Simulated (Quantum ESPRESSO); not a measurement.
# Magnetic state of CrSe2 from several starts

A self-consistent run ends on one state, which hangs on the start. Several orders of CrSe2 are started in Quantum ESPRESSO and their energies compared.

Program: Quantum ESPRESSO 7.5. Level of theory: PBEsol with U = 3.5 eV on Cr d (ortho-atomic projectors); plane waves with GBRV 1.5 PBEsol potentials, no spin-orbit coupling. Results are calculated unless marked as measured.

**1. Starting point**

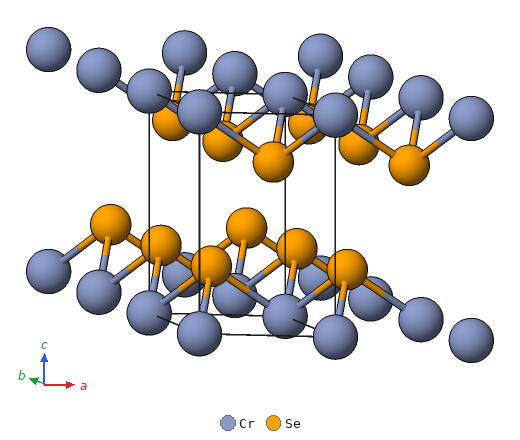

Start, viewed slightly off an axis; chromium light blue, selenium orange. 2×3×1 cells are drawn. Bonds to atoms that aren't drawn are left out. Some periodic images of atoms are drawn too.

As a file:

```cif
data_structure
_symmetry_space_group_name_H-M 'P-3m1'
_symmetry_Int_Tables_number 164
_cell_length_a 3.5281
_cell_length_b 3.5281
_cell_length_c 5.7730
_cell_angle_alpha 90.000
_cell_angle_beta 90.000
_cell_angle_gamma 120.000
_cell_volume 62.23
loop_
_atom_site_label
_atom_site_type_symbol
_atom_site_symmetry_multiplicity
_atom_site_Wyckoff_symbol
_atom_site_fract_x
_atom_site_fract_y
_atom_site_fract_z
_atom_site_occupancy
Cr1 Cr 1 a 0.00000 0.00000 0.00000 1
Se1 Se 2 d 0.66667 0.33333 0.75285 1
```

The cell comes from Materials Project 2023-11-01, a database of computed structures, and need not be the stable phase.

**2. Run 1 (ferro +)**

The signs are those of the starting moments on the seeded atoms, the atoms that are given a moment.

Input file pw.in:

```
&CONTROL
  calculation = 'scf'
  prefix = 'pwscf'
  outdir = './tmp'
  pseudo_dir = './pseudo'
  disk_io = 'nowf'
/
&SYSTEM
  ibrav = 0
  celldm(1) = 8
  nat = 3
  ntyp = 2
  ecutwfc = 40
  ecutrho = 280
  nbnd = 22
  occupations = 'smearing'
  smearing = 'fd'
  degauss = 0.00146997
  nspin = 2
  starting_magnetization(1) = 0.2143
  starting_magnetization(2) = 0
/
&ELECTRONS
  conv_thr = 6d-09
  electron_maxstep = 150
  mixing_beta = 0.3
/
ATOMIC_SPECIES
Cr     51.9961 cr_pbesol_v1.5.uspp.F.UPF
Se     78.9710 se_pbesol_v1.uspp.F.UPF
CELL_PARAMETERS alat
   0.8333847648077    0.0000000000000    0.0000000000000
  -0.4166923824039    0.7217323774408    0.0000000000000
   0.0000000000000    0.0000000000000    1.3636799600999
ATOMIC_POSITIONS crystal
Cr      0.0000000000    0.0000000000    0.0000000000
Se      0.6666666700    0.3333333300    0.7528510100
Se      0.3333333300    0.6666666700    0.2471489900
K_POINTS automatic
8 8 4 0 0 0
HUBBARD {ortho-atomic}
U Cr-3d 3.5000
```

Started as:

```console
$ OMP_NUM_THREADS=1 mpirun -n 4 pw.x -nk 4 -in pw.in > pw.out
```

Output:

```text
Program PWSCF v.7.5 starts

     Message from routine setup:
     using ibrav=0 with symmetry is DISCOURAGED, use correct ibrav instead

     K-points division:     npool     =       4
     Subspace diagonalization in iterative solution of the eigenvalue problem:

     G-vector sticks info
     --------------------
     sticks:   dense  smooth     PW     G-vecs:    dense   smooth      PW
     Sum         847     499    151                33233    14401    2431

     Using Slab Decomposition

     bravais-lattice index     =            0
     lattice parameter (alat)  =       8.0000  a.u.
     unit-cell volume          =     419.9564 (a.u.)^3
     number of atoms/cell      =            3
     number of atomic types    =            2
     number of electrons       =        26.00
     number of Kohn-Sham states=           22
     kinetic-energy cutoff     =      40.0000  Ry
     charge density cutoff     =     280.0000  Ry
     scf convergence threshold =      6.0E-09
     mixing beta               =       0.3000
     number of iterations used =            8  plain     mixing
     Exchange-correlation= SLA  PW   PSX  PSC
                           (   1   4  10   8   0   0   0)
     Hubbard projectors: ortho-atomic
     Hubbard parameters of DFT+U (Dudarev formulation) in eV:
     U(Cr-3d) =  3.5000

     Internal variables: lda_plus_u =T, lda_plus_u_kind = 0

     Internal variables: orbital_resolved =F, hub_pot_fix =F, apply_U = F

     celldm(1)=   8.000000  celldm(2)=   0.000000  celldm(3)=   0.000000
     celldm(4)=   0.000000  celldm(5)=   0.000000  celldm(6)=   0.000000

     crystal axes: (cart. coord. in units of alat)
               a(1) = (   0.833385   0.000000   0.000000 )
               a(2) = (  -0.416692   0.721732   0.000000 )
               a(3) = (   0.000000   0.000000   1.363680 )

     reciprocal axes: (cart. coord. in units 2 pi/alat)
               b(1) = (  1.199926  0.692778 -0.000000 )
               b(2) = (  0.000000  1.385555  0.000000 )
               b(3) = (  0.000000 -0.000000  0.733310 )

     PseudoPot. # 1 for Cr read from file:
     cr_pbesol_v1.5.uspp.F.UPF
     Pseudo is Ultrasoft + core correction, Zval = 14.0
     Generated by new atomic code, or converted to UPF format
     Using radial grid of  857 points,  6 beta functions with:
                l(1) =   0
                l(2) =   0
                l(3) =   1
                l(4) =   1
                l(5) =   2
                l(6) =   2
     Q(r) pseudized with  8 coefficients,  rinner =    0.950   0.950   0.950
                                                       0.950   0.950

     PseudoPot. # 2 for Se read from file:
     se_pbesol_v1.uspp.F.UPF
     Pseudo is Ultrasoft + core correction, Zval =  6.0
     Generated by new atomic code, or converted to UPF format
     Using radial grid of  877 points,  6 beta functions with:
                l(1) =   0
                l(2) =   0
                l(3) =   1
                l(4) =   1
                l(5) =   2
                l(6) =   2
     Q(r) pseudized with  8 coefficients,  rinner =    1.300   1.300   1.300
                                                       1.300   1.300

     atomic species   valence    mass     pseudopotential
     Cr               14.00    51.99610     Cr( 1.00)
     Se                6.00    78.97100     Se( 1.00)

     Starting magnetic structure
     atomic species   magnetization
     Cr              0.214
     Se              0.000

     12 Sym. Ops., with inversion, found

   Cartesian axes

     site n.     atom                  positions (alat units)
         1        Cr     tau(   1) = (   0.0000000   0.0000000   0.0000000  )
         2        Se     tau(   2) = (   0.4166924   0.2405775   1.0266478  )
         3        Se     tau(   3) = (  -0.0000000   0.4811549   0.3370321  )

     number of k points=    35  Fermi-Dirac smearing, width (Ry)=  0.0015
                       cart. coord. in units 2pi/alat
        k(    1) = (   0.0000000   0.0000000   0.0000000), wk =   0.0039062
        k(    2) = (   0.0000000   0.0000000   0.1833275), wk =   0.0078125
        k(    3) = (   0.0000000   0.0000000  -0.3666549), wk =   0.0039062
        k(    4) = (   0.0000000   0.1731944   0.0000000), wk =   0.0234375
        k(    5) = (   0.0000000   0.1731944   0.1833275), wk =   0.0234375
        [... 30 further k-points ...]

     Dense  grid:    33233 G-vectors     FFT dimensions: (  36,  36,  60)

     Smooth grid:    14401 G-vectors     FFT dimensions: (  27,  27,  45)

     Check: negative core charge=   -0.000002
     Generating pointlists ...
     new r_m :   0.2423 (alat units)  1.9386 (a.u.) for type    1
     new r_m :   0.2423 (alat units)  1.9386 (a.u.) for type    2

     Initial potential from superposition of free atoms

     starting charge      24.9999, renormalised to      26.0000

     negative rho (up, down):  9.869E-04 6.358E-04

     STARTING HUBBARD OCCUPATIONS:

     =================== HUBBARD OCCUPATIONS ===================
     ------------------------ ATOM    1 ------------------------
     Tr[ns(  1)] (up, down, total) =   3.40000  0.00000  3.40000
     Atomic magnetic moment for atom   1 =   3.40000
     [... lines left out ...]
     Number of occupied Hubbard levels =    3.4000

     Atomic wfc used for Hubbard projectors are orthogonalized

     Starting wfcs are   18 randomized atomic wfcs +    4 random wfcs

     Self-consistent Calculation

     iteration #  1     ecut=    40.00 Ry     beta= 0.30
     Davidson diagonalization with overlap
     ethr =  1.00E-02,  avg # of iterations =  5.3

     =================== HUBBARD OCCUPATIONS ===================
     ------------------------ ATOM    1 ------------------------
     Tr[ns(  1)] (up, down, total) =   3.19184  0.48257  3.67441
     Atomic magnetic moment for atom   1 =   2.70927
     [... lines left out ...]
     Number of occupied Hubbard levels =    3.6744

     negative rho (up, down):  7.571E-04 1.055E-03

     total energy              =    -261.69586241 Ry
     estimated scf accuracy    <       0.73412853 Ry

     total magnetization       =     2.07 Bohr mag/cell
     absolute magnetization    =     3.21 Bohr mag/cell

     iteration #  2     ecut=    40.00 Ry     beta= 0.30
     Davidson diagonalization with overlap
     ethr =  2.82E-03,  avg # of iterations =  1.9

     negative rho (up, down):  5.103E-04 1.141E-03

     total energy              =    -261.79523824 Ry
     estimated scf accuracy    <       1.07988211 Ry

     total magnetization       =     2.77 Bohr mag/cell
     absolute magnetization    =     3.81 Bohr mag/cell

     iteration #  3     ecut=    40.00 Ry     beta= 0.30
     Davidson diagonalization with overlap
     ethr =  2.82E-03,  avg # of iterations =  1.0

     negative rho (up, down):  1.335E-04 1.452E-03

     total energy              =    -261.90933220 Ry
     estimated scf accuracy    <       0.03237790 Ry

     total magnetization       =     2.60 Bohr mag/cell
     absolute magnetization    =     3.69 Bohr mag/cell

     [... further iterations left out ...]

     iteration # 10     ecut=    40.00 Ry     beta= 0.30
     Davidson diagonalization with overlap
     ethr =  4.96E-09,  avg # of iterations =  3.2

     negative rho (up, down):  0.000E+00 3.166E-03

     total energy              =    -261.92347479 Ry
     estimated scf accuracy    <       0.00000047 Ry

     total magnetization       =     2.60 Bohr mag/cell
     absolute magnetization    =     4.00 Bohr mag/cell

     iteration # 11     ecut=    40.00 Ry     beta= 0.30
     Davidson diagonalization with overlap
     ethr =  1.82E-09,  avg # of iterations =  2.0

     negative rho (up, down):  0.000E+00 3.166E-03

     total energy              =    -261.92347539 Ry
     estimated scf accuracy    <       0.00000002 Ry

     total magnetization       =     2.60 Bohr mag/cell
     absolute magnetization    =     4.00 Bohr mag/cell

     iteration # 12     ecut=    40.00 Ry     beta= 0.30
     Davidson diagonalization with overlap
     ethr =  9.58E-11,  avg # of iterations =  4.5

     negative rho (up, down):  0.000E+00 3.168E-03

     total energy              =    -261.92347546 Ry
     estimated scf accuracy    <       0.00000002 Ry

     total magnetization       =     2.60 Bohr mag/cell
     absolute magnetization    =     4.00 Bohr mag/cell

     iteration # 13     ecut=    40.00 Ry     beta= 0.30
     Davidson diagonalization with overlap
     ethr =  6.91E-11,  avg # of iterations =  1.8

     negative rho (up, down):  0.000E+00 3.168E-03

     Magnetic moment per site  (integrated on atomic sphere of radius R)
     atom   1 (R=0.242)  charge= 12.1092  magn=  2.9890
     atom   2 (R=0.242)  charge=  3.6734  magn= -0.2434
     atom   3 (R=0.242)  charge=  3.6734  magn= -0.2434

     End of self-consistent calculation

     =================== HUBBARD OCCUPATIONS ===================
     ------------------------ ATOM    1 ------------------------
     Tr[ns(  1)] (up, down, total) =   3.93272  0.58098  4.51370
     Atomic magnetic moment for atom   1 =   3.35173
     [... lines left out ...]
     Number of occupied Hubbard levels =    4.5137

     [... lines left out ...]
     the Fermi energy is     7.3909 ev

!    total energy              =    -261.92347551 Ry
     estimated scf accuracy    <          1.4E-09 Ry
     smearing contrib. (-TS)   =      -0.00007133 Ry
     internal energy E=F+TS    =    -261.92340418 Ry

     The total energy is F=E-TS. E is the sum of the following terms:
     one-electron contribution =    -141.69794804 Ry
     hartree contribution      =      80.32300243 Ry
     xc contribution           =     -81.18388779 Ry
     ewald contribution        =    -119.50823391 Ry
     Hubbard energy            =       0.14366313 Ry

     total magnetization       =     2.60 Bohr mag/cell
     absolute magnetization    =     4.00 Bohr mag/cell

     convergence has been achieved in  13 iterations

=------------------------------------------------------------------------------=
   JOB DONE.
=------------------------------------------------------------------------------=
```

Elapsed: 43 s, on 4 MPI ranks of Intel Xeon at 2.50GHz (Skylake/Cascade Lake), shared host; peak memory 0.45 GiB.

Spin moment in the atom's sphere by atom:

```tsv
atom	spin moment in the atom's sphere (μB)
Cr1	2.99
Se2	-0.24
Se3	-0.24
```

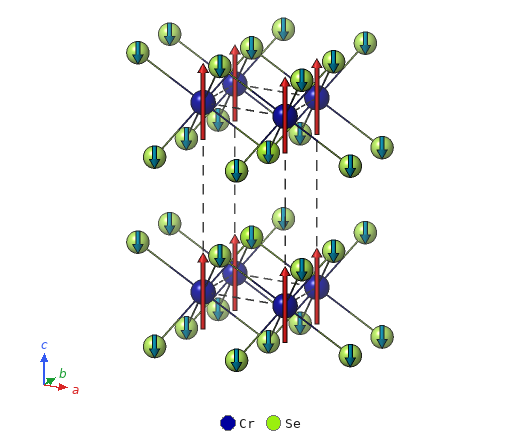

Spin moment in the atom's sphere as arrows, the longest 2.99 μB. Up and down stand for the sign. Arrows give size and sign along the axis of quantisation, drawn up and down the page. Each arrow also spans its atom, so small moments look longer than they are. The two directions have two colours. Some periodic images of atoms are drawn too.

Read from the output:

```yaml
smearing_term_ts: 9.70e-4 eV
magnetization: 2.605 μB
absolute_magnetization: 4.001 μB
final_state: ferromagnetic
```

(Continued in part 2 of 2.)

[Logs and program files are shortened in this print: banners, set-up blocks, solver, clock and traceback lines can be left out without a mark of their own.]

[Logs are printed without paths, hosts, clocks, repeated set-up lines and the standing remarks that a program may print on its own settings, such as how far it seeks lower states.]

[Hosts, paths, dates, database ids (printed as entryN), source tags and the programs' standing remarks are cut or masked in the printed files.]

[Where a cell is said to come from a database of computed structures, the database is the Materials Project.]
